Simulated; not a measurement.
# Counting the atoms in a cell of Eu₂CuO₄

Eu₂CuO₄ (space group I4/mmm, No. 139); a = 3.817 Å and c = 11.687 Å. The picture shows the structure after relaxing cell and atoms with LDA.

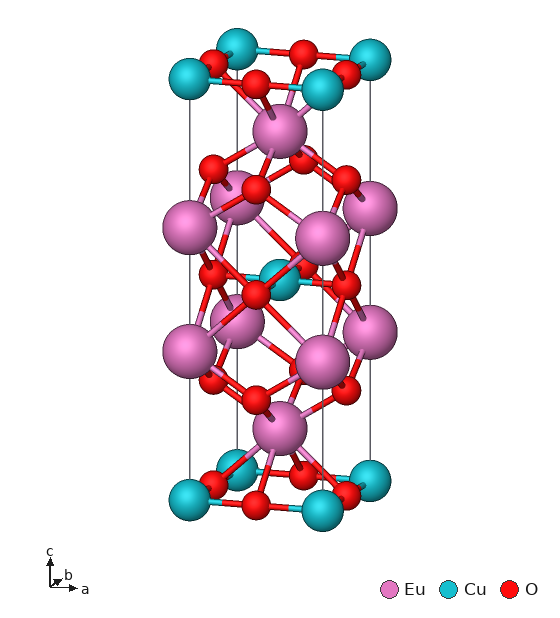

An atom on a face belongs half to this cell, one on an edge a quarter and one at a corner an eighth, since the neighbouring cells share it. That gives:

| element | place | drawn | share of each | atoms |
| --- | --- | --- | --- | --- |
| Eu | on an edge | 8 | 1/4 | 2 |
| Eu | inside | 2 | 1 | 2 |
| Cu | at a corner | 8 | 1/8 | 1 |
| Cu | inside | 1 | 1 | 1 |
| O | on an edge | 8 | 1/4 | 2 |
| O | on a face | 12 | 1/2 | 6 |

So the cell holds 4 Eu, 2 Cu and 8 O, which is two formula units of Eu₂CuO₄.

Its volume is 170.24 Å³ and the atoms in it weigh 862.94 u, so the density is 862.94 × 1.6605 / 170.24 = 8.42 g/cm³.

Whether Eu₂CuO₄ takes this structure at room conditions isn't tested here.

Measured cost: 2.6 min on 8 threads of Intel Xeon at 2.70GHz, shared host (cell relaxation, LDA, spin-polarised, Eu2CuO4, 7 atoms, k-mesh 10×10×10, cutoff 420 eV).
